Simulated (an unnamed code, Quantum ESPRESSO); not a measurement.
**LiMg (Pm-3m): faulty phonon inputs**

Wanted: the program's answer to mistakes in the inputs for LiMg (Pm-3m).

Main program and level: Quantum ESPRESSO 7.5; DFT PBEsol, scalar-relativistic, plane waves, PseudoDojo norm-conserving pseudopotentials.

**1. Set-up**

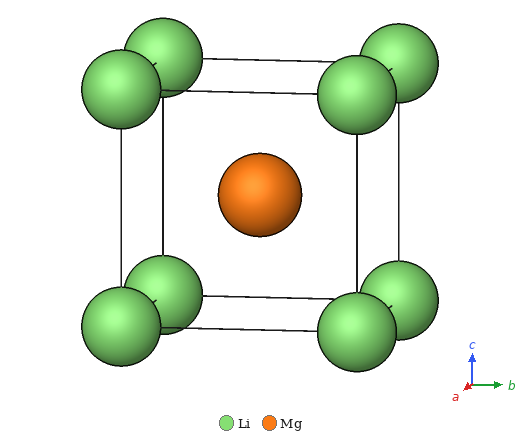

The cell as given, slightly off an axis (lithium green, magnesium orange). Some periodic images of atoms are drawn too.

Structure file:

```cif
data_structure
_symmetry_space_group_name_H-M 'P 1'
_symmetry_Int_Tables_number 1
_cell_length_a 3.4119
_cell_length_b 3.4119
_cell_length_c 3.4119
_cell_angle_alpha 90.000
_cell_angle_beta 90.000
_cell_angle_gamma 90.000
_cell_volume 39.72
loop_
_atom_site_label
_atom_site_type_symbol
_atom_site_fract_x
_atom_site_fract_y
_atom_site_fract_z
_atom_site_occupancy
Li1 Li 0.00000 0.00000 0.00000 1
Mg2 Mg 0.50000 0.50000 0.50000 1
```

**2. Self-consistent run for the response**

Perturbation theory inherits every error of the wavefunctions, so the threshold is set near the limit of the arithmetic. Occupations are smeared.

Input file scf.in:

```
&CONTROL
  calculation = 'scf'
  prefix      = 'x'
  outdir      = './tmp'
  pseudo_dir  = './pseudo'
  tprnfor     = .true.
  tstress     = .true.
/
&SYSTEM
  ibrav       = 1
  celldm(1)   = 6.44748418
  nat         = 2
  ntyp        = 2
  ecutwfc     = 84.0
  occupations = 'smearing'
  smearing    = 'mv'
  degauss     = 0.02
/
&ELECTRONS
  conv_thr         = 1.0d-12
  mixing_beta      = 0.7
  electron_maxstep = 100
/
ATOMIC_SPECIES
 Li      6.9400  Li.upf
 Mg     24.3050  Mg.upf
ATOMIC_POSITIONS crystal
 Li     0.000000000   0.000000000   0.000000000
 Mg     0.500000000   0.500000000   0.500000000
K_POINTS automatic
 10 10 10 0 0 0
```

On the command line:

```bash
$ OMP_NUM_THREADS=1 mpirun -n 4 pw.x -nk 4 -in scf.in > scf.out
```

The log of the run:

```text
[banners, grids, parts of the stress and lines that vanish by symmetry left out]
Program PWSCF v.7.5
     bravais-lattice index     =            1
     lattice parameter (alat)  =       6.4475  a.u.
[...]
kinetic-energy cutoff     =      84.0000  Ry
     charge density cutoff     =     336.0000  Ry
     scf convergence threshold =      1.0E-12
[...]
Exchange-correlation= PBESOL
                           (   1   4  10   8   0   0   0)
[...]
48 Sym. Ops., with inversion, found
[...]
number of k points=    56  Marzari-Vanderbilt smearing, width (Ry)=  0.0200
[...]
End of self-consistent calculation
[...]
the Fermi energy is     3.7284 ev
!    total energy              =    -132.92909166 Ry
[...]
convergence has been achieved in   8 iterations
[...]
atom    1 type  1   force =     0.00000000    0.00000000    0.00000000
     atom    2 type  2   force =     0.00000000    0.00000000    0.00000000
     Total force =     0.000000     Total SCF correction =     0.000000
[...]
total   stress  (Ry/bohr**3)                   (kbar)     P=       -0.01
[...]
XML data file, charge density, pseudopotentials, collected wavefunctions

   JOB DONE.
```

The job ended after 5.8 s (4 MPI ranks of Arm Neoverse V2, shared host).

Read from the output:

- volume per atom: 19.86 Å³
- pressure: -0.001 GPa
- gap on the k-mesh: 0 eV

The cell stands at -0.001 GPa, close enough for phonons.

**3. Linear response at Γ**

At q = 0 one unit cell holds all displacements; symmetry groups them into irreducible representations that are solved one by one. With smeared occupations no response to a homogeneous field can be asked.

Input file ph.in:

```
phonons
&INPUTPH
  prefix       = 'x'
  outdir       = './tmp'
  fildyn       = 'g.dyn'
  tr2_ph       = 1.0d-18
  alpha_mix(1) = 0.4
  nmix_ph      = 8
/
0.000000000 0.000000000 0.000000000
```

On the command line:

```bash
$ OMP_NUM_THREADS=1 mpirun -n 4 ph.x -nk 4 -in ph.in > ph.out
```

The log of the run:

```text
[banners, grids, parts of the stress and lines that vanish by symmetry left out]
[banner, memory and clock lines left out]
Program PHONON v.7.5

     ./tmp/x.save/

     IMPORTANT: XC functional enforced from input :
     Exchange-correlation= PBESOL
                           (   1   4  10   8   0   0   0)
     Any further DFT definition will be discarded
     Please, verify this is what you really want

     G-vector sticks info

     Reading collected, re-writing distributed wavefunctions in ./tmp/

     Number and degeneracy of irreps per q-point
       N         xq(1)         xq(2)         xq(3)   N irreps
       1   0.000000000   0.000000000   0.000000000       2
        3   3

     Calculation of q =    0.0000000   0.0000000   0.0000000

     phonons

     bravais-lattice index     =            1
     lattice parameter (alat)  =       6.4475  a.u.
     unit-cell volume          =     268.0223 (a.u.)^3
     number of atoms/cell      =            2
     number of atomic types    =            2
     kinetic-energy cut-off    =      84.0000  Ry
     charge density cut-off    =     336.0000  Ry
     convergence threshold     =      1.0E-18
     beta                      =       0.4000
     number of iterations used =            8
     Exchange-correlation= PBESOL
                           (   1   4  10   8   0   0   0)

     celldm(1)=    6.44748  celldm(2)=    0.00000  celldm(3)=    0.00000
     celldm(4)=    0.00000  celldm(5)=    0.00000  celldm(6)=    0.00000

     crystal axes: (cart. coord. in units of alat)
               a(1) = (  1.0000  0.0000  0.0000 )
               a(2) = (  0.0000  1.0000  0.0000 )
               a(3) = (  0.0000  0.0000  1.0000 )

     reciprocal axes: (cart. coord. in units 2 pi/alat)
               b(1) = (  1.0000  0.0000  0.0000 )
               b(2) = (  0.0000  1.0000  0.0000 )
               b(3) = (  0.0000  0.0000  1.0000 )

     Atoms inside the unit cell:

     Cartesian axes

     site n.  atom      mass           positions (alat units)
        1  Li      6.9400   tau(    1) = (    0.00000    0.00000    0.00000  )
        2  Mg     24.3050   tau(    2) = (    0.50000    0.50000    0.50000  )

     Computing dynamical matrix for
                    q = (   0.0000000   0.0000000   0.0000000 )

     49 Sym.Ops. (with q -> -q+G )

     G cutoff =  353.8019  (  27825 G-vectors)     FFT grid: ( 40, 40, 40)

     number of k points=    56  Marzari-Vanderbilt smearing, width (Ry)=  0.0200
                       cart. coord. in units 2pi/alat
        k(    1) = (   0.0000000   0.0000000   0.0000000), wk =   0.0020000
        k(    2) = (   0.0000000   0.0000000   0.1000000), wk =   0.0120000
        k(    3) = (   0.0000000   0.0000000   0.2000000), wk =   0.0120000
        [... further k-points left out ...]

     PseudoPot. # 1 for Li read from file:
     ./pseudo/Li.upf
     Pseudo is Norm-conserving, Zval =  3.0
     Using radial grid of 1944 points,  4 beta functions with:
                l(1) =   0
                l(2) =   0
                l(3) =   1
                l(4) =   1

     PseudoPot. # 2 for Mg read from file:
     ./pseudo/Mg.upf
     Pseudo is Norm-conserving, Zval = 10.0
     Using radial grid of 1510 points,  4 beta functions with:
                l(1) =   0
                l(2) =   0
                l(3) =   1
                l(4) =   1

     Mode symmetry, O_h (m-3m)  point group:

     Atomic displacements:
     There are    2 irreducible representations

     Representation     1      3 modes -  To be done

     Representation     2      3 modes -  To be done

     Alpha used in Ewald sum =   2.8000

     Representation #   1 modes #   1   2   3

     Self-consistent Calculation
      thresh= 1.000E-02 alpha_mix =  0.400 |ddv_scf|^2 =  2.339E-06
      thresh= 1.529E-04 alpha_mix =  0.400 |ddv_scf|^2 =  3.549E-07
      thresh= 5.957E-05 alpha_mix =  0.400 |ddv_scf|^2 =  7.579E-09
      thresh= 8.706E-06 alpha_mix =  0.400 |ddv_scf|^2 =  7.273E-11
      thresh= 8.528E-07 alpha_mix =  0.400 |ddv_scf|^2 =  1.351E-11
      thresh= 3.675E-07 alpha_mix =  0.400 |ddv_scf|^2 =  4.744E-14
      thresh= 2.178E-08 alpha_mix =  0.400 |ddv_scf|^2 =  2.095E-16
      thresh= 1.447E-09 alpha_mix =  0.400 |ddv_scf|^2 =  1.373E-17
      thresh= 3.705E-10 alpha_mix =  0.400 |ddv_scf|^2 =  7.748E-20

     End of self-consistent calculation

     Convergence has been achieved

     Representation #   2 modes #   4   5   6

     Self-consistent Calculation
      thresh= 1.000E-02 alpha_mix =  0.400 |ddv_scf|^2 =  9.818E-08
      thresh= 3.133E-05 alpha_mix =  0.400 |ddv_scf|^2 =  2.223E-08
      thresh= 1.491E-05 alpha_mix =  0.400 |ddv_scf|^2 =  7.078E-10
      thresh= 2.660E-06 alpha_mix =  0.400 |ddv_scf|^2 =  8.068E-12
      thresh= 2.840E-07 alpha_mix =  0.400 |ddv_scf|^2 =  6.467E-13
      thresh= 8.042E-08 alpha_mix =  0.400 |ddv_scf|^2 =  1.779E-14
      thresh= 1.334E-08 alpha_mix =  0.400 |ddv_scf|^2 =  3.065E-17
      thresh= 5.536E-10 alpha_mix =  0.400 |ddv_scf|^2 =  8.919E-18
      thresh= 2.986E-10 alpha_mix =  0.400 |ddv_scf|^2 =  2.447E-20

     End of self-consistent calculation

     Convergence has been achieved

     Number of q in the star =    1
     List of q in the star:
          1   0.000000000   0.000000000   0.000000000

     Diagonalizing the dynamical matrix

     q = (    0.000000000   0.000000000   0.000000000 )

 **************************************************************************
     freq (    1) =       0.825617 [THz] =      27.539602 [cm-1]
     freq (    2) =       0.825617 [THz] =      27.539602 [cm-1]
     freq (    3) =       0.825617 [THz] =      27.539602 [cm-1]
     freq (    4) =       9.632645 [THz] =     321.310461 [cm-1]
     freq (    5) =       9.632645 [THz] =     321.310461 [cm-1]
     freq (    6) =       9.632645 [THz] =     321.310461 [cm-1]
 **************************************************************************

     Mode symmetry, O_h (m-3m)  point group:

     freq (   1-   3) =         27.5  [cm-1]   --> T_1u G_15  G_4- I
     freq (   4-   6) =        321.3  [cm-1]   --> T_1u G_15  G_4- I
```

Elapsed: 67 s, on 4 MPI ranks; 4.5 min of CPU time.

Numbers from this step:

```
largest acoustic frequency at the zone centre before the sum rule : 27.54 cm⁻¹
highest optical zone-centre mode (no LO-TO term)                  : 321.3 cm⁻¹
lowest optical zone-centre mode                                   : 321.3 cm⁻¹
```

Optical modes; normalised displacements of the dynamical-matrix file. The modes at Γ (shares of kinetic energy by element, %):

```tsv
mode	frequency (cm⁻¹)	symmetry	Li %	Mg %
1	321.3	T1u	76	24
2	321.3	T1u	76	24
3	321.3	T1u	76	24
```

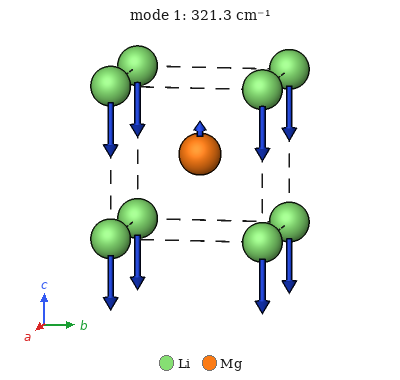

Displacement patterns of mode 1 at Γ; arrows are exaggerated. Some periodic images of atoms are drawn too.

The acoustic modes at Γ come out as far as 27.5 cm⁻¹ from zero, where they should vanish, a sizeable error of basis and grid or of the response kernel of this functional.

**4. Linear response at Γ: too few response iterations**

It starts from a fresh copy of the ground state of step 2.

Input file ph.in:

```
phonons
&INPUTPH
  prefix       = 'x'
  outdir       = './tmp'
  fildyn       = 'b.dyn'
  tr2_ph       = 1.0d-18
  alpha_mix(1) = 0.4
  nmix_ph      = 8
  niter_ph     = 3
/
0.000000000 0.000000000 0.000000000
```

The log of the run:

```text
[banners, grids, parts of the stress and lines that vanish by symmetry left out]
[banner, memory and clock lines left out]
Program PHONON v.7.5

[...]
Exchange-correlation= PBESOL
                           (   1   4  10   8   0   0   0)
[...]
kinetic-energy cut-off    =      84.0000  Ry
     charge density cut-off    =     336.0000  Ry
     convergence threshold     =      1.0E-18
[...]
Exchange-correlation= PBESOL
                           (   1   4  10   8   0   0   0)
[...]
q = (   0.0000000   0.0000000   0.0000000 )
     49 Sym.Ops. (with q -> -q+G )
     G cutoff =  353.8019  (  27825 G-vectors)     FFT grid: ( 40, 40, 40)
     number of k points=    56  Marzari-Vanderbilt smearing, width (Ry)=  0.0200
[...]
Mode symmetry, O_h (m-3m)  point group:
[...]
Representation #   1 modes #   1   2   3
[...]
End of self-consistent calculation

     No convergence has been achieved
```

Wall time 11 s (4 MPI ranks).

The run stopped without converging: “No convergence has been achieved”.

The fault: too few response iterations.

The loop was cut before tr2_ph was met; niter_ph has to be raised, or the run recovered.

**5. What came out**

```yaml
too_few_response_iterations_ph_x: not converged: No convergence has been achieved
```

What this shows: With too few response iterations the run ends without a converged result.

[Host names and launcher messages were left out of these logs when they were recorded.]

[Logs are printed without paths, hosts, clocks, repeated set-up lines and the standing remarks that a program may print on its own settings, such as how far it seeks lower states.]

[Hosts, paths, dates, database ids (printed as entryN), source tags and the programs' standing remarks are cut or masked in the printed files.]
